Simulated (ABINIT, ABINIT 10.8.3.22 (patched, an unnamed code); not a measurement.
## A GW chain in ABINIT: BAs (F-43m)

Wanted: ground state, empty states, screening and self-energy for BAs (F-43m).

Program: ABINIT 10.8.3.22 (patched build). Level of theory: LDA and many-body steps on it, plane waves. Results are calculated unless marked as measured.

**What was measured.**

- Gap 1.82 eV: indirect optical gap from absorption edge; UV-visible absorption; 300 K; bulk crystal (single crystal grown by chemical vapor transport) (“Basic Physical Properties of Cubic Boron Arsenide”, 2019, arxiv:1911.11281).

- Gap 4.12 eV: direct gap from square of absorption coefficient, average of two samples; spectroscopic ellipsometry; 300 K; bulk crystal (CVT-grown opaque bulk crystals) (“Optical properties of cubic boron arsenide”, 2019, arxiv:1911.04914).

- Gap 2.02 eV: indirect gap from square root of absorption coefficient, average of three samples; transmission and reflection spectroscopy; 300 K; bulk crystal (CVT-grown platelets about 10 um thick) (“Optical properties of cubic boron arsenide”, 2019, arxiv:1911.04914).

**1. Set-up**

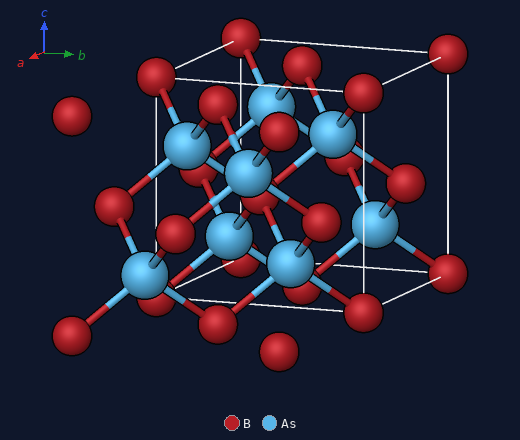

The cell as given, slightly off an axis (boron red, arsenic blue). 2×1×1 cells are drawn. This picture shows the conventional cell, with its axes. Bonds to atoms that aren't drawn are left out. Some periodic images of atoms are drawn too.

Structure file:

```cif
data_structure
_symmetry_space_group_name_H-M 'P 1'
_symmetry_Int_Tables_number 1
_cell_length_a 3.3778
_cell_length_b 3.3778
_cell_length_c 3.3778
_cell_angle_alpha 60.000
_cell_angle_beta 60.000
_cell_angle_gamma 60.000
_cell_volume 27.25
loop_
_atom_site_label
_atom_site_type_symbol
_atom_site_fract_x
_atom_site_fract_y
_atom_site_fract_z
_atom_site_occupancy
B1 B 0.00000 0.00000 0.00000 1
As2 As 0.25000 0.25000 0.25000 1
```

The cell and positions come from the Crystallography Open Database and are kept as given unless a step says otherwise.

**2. Ground state**

This step: ABINIT 10.8.3.22 (patched build); DFT, LDA, plane waves, norm-conserving pseudopotentials.

The ground-state density comes first.

Input file run.abi:

```
acell 3*1.0 Angstrom
rprim 
  -0.000000000000 2.388500000000 2.388500000000
  2.388500000000 -0.000000000000 2.388500000000
  2.388500000000 2.388500000000 -0.000000000000
ntypat 2
znucl 5 33
natom 2
typat 1 2
xred 
  0.000000000000 0.000000000000 0.000000000000
  0.250000000000 0.250000000000 0.250000000000
pp_dirpath "pseudos"
pseudos "B.upf, As.upf"
ecut 34
ngkpt 8 8 8
nshiftk 1
shiftk 0 0 0
kptopt 1
chksymbreak 0
nband 14
occopt 1
tolvrs 1e-10
nstep 60
prtwf 0
optforces 0
optstress 0
indata_prefix "in"
outdata_prefix "out"
tmpdata_prefix "tmp"
```

On the command line:

```sh
> abinit run.abi > log
```

Numbers of over 12 decimals in the logs are rounded to 6 here.

What it wrote:

```text
.Version 10.8.3.22 of ABINIT. v10.8.2 released Aug 2026.

 Symmetries : space group F-4 3 m (#216); Bravais cF (face-center cubic)
================================================================================
 Values of the parameters that define the memory need of the present run
     intxc =       0    ionmov =       0      iscf =       7    lmnmax =       6
     lnmax =       6     mgfft =      36  mpssoang =       3    mqgrid =    3001
     natom =       2  nloc_mem =       1    nspden =       1   nspinor =       1
    nsppol =       1      nsym =      24    n1xccc =    2501    ntypat =       2
    occopt =       1   xclevel =       1
-    mband =          14        mffmem =           1         mkmem =          29
       mpw =        1762          nfft =       46656          nkpt =          29
================================================================================
  Rough estimation (10% accuracy) of disk space for files :
================================================================================

--------------------------------------------------------------------------------
------------- Echo of variables that govern the present computation ------------
--------------------------------------------------------------------------------
 -outvars: echo values of preprocessed input variables --------
            acell      1.8897261259E+00  1.8897261259E+00  1.8897261259E+00 Bohr

      chksymbreak           0
             ecut      3.40000000E+01 Hartree
-          fftalg         112

              ixc       -1012
              kpt      0.00000000E+00  0.00000000E+00  0.00000000E+00
                       1.25000000E-01  0.00000000E+00  0.00000000E+00
                       2.50000000E-01  0.00000000E+00  0.00000000E+00
                       3.75000000E-01  0.00000000E+00  0.00000000E+00
                       5.00000000E-01  0.00000000E+00  0.00000000E+00
                       1.25000000E-01  1.25000000E-01  0.00000000E+00
                       2.50000000E-01  1.25000000E-01  0.00000000E+00
                       3.75000000E-01  1.25000000E-01  0.00000000E+00
                       5.00000000E-01  1.25000000E-01  0.00000000E+00
   [... 18 further rows ...]
                      -3.75000000E-01  5.00000000E-01  1.25000000E-01
                      -2.50000000E-01  5.00000000E-01  2.50000000E-01
         kptrlatt        8    0    0      0    8    0      0    0    8
          kptrlen      5.10656775E+01
P           mkmem          29
            natom           2
            nband          14
            ngfft          36      36      36
             nkpt          29
            nstep          60
             nsym          24
           ntypat           2
              occ      2.000000  2.000000  2.000000  2.000000  2.000000  2.000000
                       2.000000  2.000000  2.000000  0.000000  0.000000  0.000000
                       0.000000  0.000000
        optforces           0
        optstress           0
            prtwf           0
            rprim     -0.0000000000E+00  2.3885000000E+00  2.3885000000E+00
[...]
spgroup         216

           tolvrs      1.00000000E-10

             xred      0.0000000000E+00  0.0000000000E+00  0.0000000000E+00
[...]
znucl        5.00000   33.00000

================================================================================

 chkinp: Checking input parameters for consistency.

================================================================================
== DATASET  1 ==================================================================
-   mpi_nproc: 1, omp_nthreads: -1 (-1 if OMP is not activated)

--- !DatasetInfo
iteration_state: {dtset: 1, }
dimensions: {natom: 2, nkpt: 29, mband: 14, nsppol: 1, nspinor: 1, nspden: 1, mpw: 1762, }
cutoff_energies: {ecut:  34.0, pawecutdg:  -1.0, }
electrons: {nelect:   1.80000000E+01, charge:   0.00000000E+00, occopt:   1.00000000E+00, tsmear:   1.00000000E-02, }

 Real(R)+Recip(G) space primitive vectors, cartesian coordinates (Bohr,Bohr^-1):
 R(1)=  0.0000000  4.5136109  4.5136109  G(1)= -0.1107761  0.1107761  0.1107761
 R(2)=  4.5136109  0.0000000  4.5136109  G(2)=  0.1107761 -0.1107761  0.1107761
 R(3)=  4.5136109  4.5136109  0.0000000  G(3)=  0.1107761  0.1107761 -0.1107761
 Unit cell volume ucvol=  1.8390873E+02 bohr^3
 Angles (23,13,12)=  6.00000000E+01  6.00000000E+01  6.00000000E+01 degrees

 getcut: wavevector=  0.0000  0.0000  0.0000  ngfft=  36  36  36
         ecut(hartree)=     34.000   => boxcut(ratio)=   2.14862

--- Pseudopotential description ------------------------------------------------
- B Generated using ONCVPSP code by D. R. Hamann
-  5.00000   3.00000  180309                  znucl, zion, pspdat
12 -1012 1 -1 1498                            pspcod,pspxc,lmax,lloc,mmax
     nproj     2     2     0
  pspatm : epsatm=    3.19369156
         --- l  ekb(1:nproj) -->
[...]
pspatm: atomic psp has been read  and splines computed

- As Generated using ONCVPSP code by D. R. Hamann
- 33.00000  15.00000  180309                  znucl, zion, pspdat
12 -1012 2 -1 1326                            pspcod,pspxc,lmax,lloc,mmax
     nproj     2     2     2
  pspatm : epsatm=   28.05037194
         --- l  ekb(1:nproj) -->
[...]
2   -9.901684   -4.018623
 pspatm: atomic psp has been read  and splines computed

   5.62393143E+02                                ecore*ucvol(ha*bohr**3)
--------------------------------------------------------------------------------

_setup2: Arith. and geom. avg. npw (full set) are    1740.061    1740.037

================================================================================

--- !BeginCycle
iteration_state: {dtset: 1, }
solver: {iscf: 7, nstep: 60, nline: 4, wfoptalg: 0, }
tolerances: {tolvrs: 1.00E-10, }

     iter   Etot(hartree)      deltaE(h)  residm     vres2
 ETOT  1  -108.53136016532    -1.085E+02 1.462E+00 1.566E+02
 ETOT  2  -108.91770055917    -3.863E-01 7.013E-02 5.356E+01
 ETOT  3  -108.92706565055    -9.365E-03 6.607E-03 3.454E-01
 ETOT  4  -108.92710388558    -3.824E-05 2.309E-03 1.411E-02
 ETOT  5  -108.92710581564    -1.930E-06 2.096E-03 6.128E-04
 ETOT  6  -108.92710587566    -6.001E-08 1.423E-03 2.856E-06
 ETOT  7  -108.92710587604    -3.868E-10 2.304E-03 3.735E-08
 ETOT  8  -108.92710587605    -6.025E-12 9.094E-04 4.518E-10
 ETOT  9  -108.92710587605     3.865E-12 1.226E-03 1.637E-11

 At SCF step    9       vres2   =  1.64E-11 < tolvrs=  1.00E-10 =>converged.

--- !ResultsGS
iteration_state: {dtset: 1, }
comment   : Summary of ground state results
lattice_vectors:
- [ -0.0000000,   4.5136109,   4.5136109, ]
- [  4.5136109,  -0.0000000,   4.5136109, ]
- [  4.5136109,   4.5136109,  -0.0000000, ]
lattice_lengths: [   6.38321,    6.38321,    6.38321, ]
lattice_angles: [ 60.000,  60.000,  60.000, ] # degrees, (23, 13, 12)
lattice_volume:   1.8390873E+02
convergence: {deltae:  3.865E-12, res2:  1.637E-11, residm:  1.226E-03, diffor:  0.000E+00, }
etotal    :  -1.08927106E+02
entropy   :   0.00000000E+00
fermie    :   2.36679819E-01
cartesian_stress_tensor: null
pressure_GPa: null
xred      :
- [  0.0000E+00,   0.0000E+00,   0.0000E+00,  B]
- [  2.5000E-01,   2.5000E-01,   2.5000E-01, As]
cartesian_forces: null
force_length_stats: {min: null, max: null, mean: null, }

 Integrated electronic density in atomic spheres:
 ------------------------------------------------
 Atom  Sphere_radius  Integrated_density
    1        2.00000          2.53423294
    2        2.00000         12.49050116
================================================================================

 ----iterations are completed or convergence reached----

 Mean square residual over all n,k,spin=   32.815E-07; max=  12.258E-04
 reduced coordinates (array xred) for    2 atoms
       0.000000000000      0.000000000000      0.000000000000
       0.250000000000      0.250000000000      0.250000000000
 rms dE/dt=  0.0000E+00; max dE/dt=  0.0000E+00; dE/dt below (all hartree)
    1       0.000000000000      0.000000000000      0.000000000000
    2       0.000000000000      0.000000000000      0.000000000000

 cartesian coordinates (angstrom) at end:
    1      0.000000     0.000000     0.000000
    2      1.194250     1.194250     1.194250
 length scales=  1.889726125908  1.889726125908  1.889726125908 bohr
              =  1.000000000000  1.000000000000  1.000000000000 angstroms
 prteigrs : about to open file out_EIG
 Fermi (or HOMO) energy (hartree) =   0.23668   Average Vxc (hartree)=  -0.42323
 Eigenvalues (hartree) for nkpt=  29  k points:
 kpt#   1, nband= 14, wtk=  0.00195, kpt=  0.0000  0.0000  0.0000 (reduced coord)
  -1.08684   -1.08684   -1.08684   -1.08595   -1.08595   -0.32904    0.23668    0.23668
   0.23668    0.35665    0.35665    0.35665    0.40745    0.58131
 prteigrs : prtvol=0 or 1, do not print more k-points.

--- !EnergyTerms
iteration_state     : {dtset: 1, }
comment             : Components of total free energy in Hartree
kinetic             :  7.80991706314044E+01
hartree             :  3.04945492151111E+01
xc                  : -2.46157161366196E+01
Ewald energy        : -6.34210613330840E+01
psp_core            :  3.05800141712149E+00
local_psp           : -8.17154835216040E+01
non_local_psp       : -5.08265661483752E+01
total_energy        : -1.08927105876046E+02
total_energy_eV     : -2.96405755064995E+03
band_energy         : -1.08958849788158E+01

== END DATASET(S) ==============================================================
================================================================================

 -outvars: echo values of variables after computation  --------
           etotal     -1.0892710588E+02
            nband          14
             nkpt          29
          spgroup         216
 [... the other variables as echoed above ...]

 Calculation completed.
```

Run time: 22 s. Hardware: 1 MPI rank of Arm Neoverse V1, shared host; peak memory 0.07 GiB.

Numbers from this step:

- total energy: -2964.0576 eV
- gap: 1.158 eV
- k of the valence top: 0, 0, 0
- k of the conduction bottom: 0.375, 0.375, 0
- least direct gap: 3.265 eV

The gap is indirect, with the least direct gap 2.11 eV higher.

(Part 1 of 3 ends here.)

[Paths, hosts, dates, memory and timing lines, banners, echoed tables and standing remarks are left out of the program output.]

[Logs are printed without paths, hosts, clocks, repeated set-up lines and the standing remarks that a program may print on its own settings, such as how far it seeks lower states.]

[Runs of the session that timed out or met a known fault of the program may be left out.]

[Hosts, paths, dates, database ids (printed as entryN), source tags and the programs' standing remarks are cut or masked in the printed files.]

[G0W0 gaps are taken among the corrected bands and points alone; a level outside them can change the order at an edge.]

[Where the unnamed code stands beside ABINIT at settings called matched, ABINIT's density can come from a denser mesh and the files from another edition; pairs whose starting gaps differed by over 0.03 eV were left out, so agreement reads better than it is.]
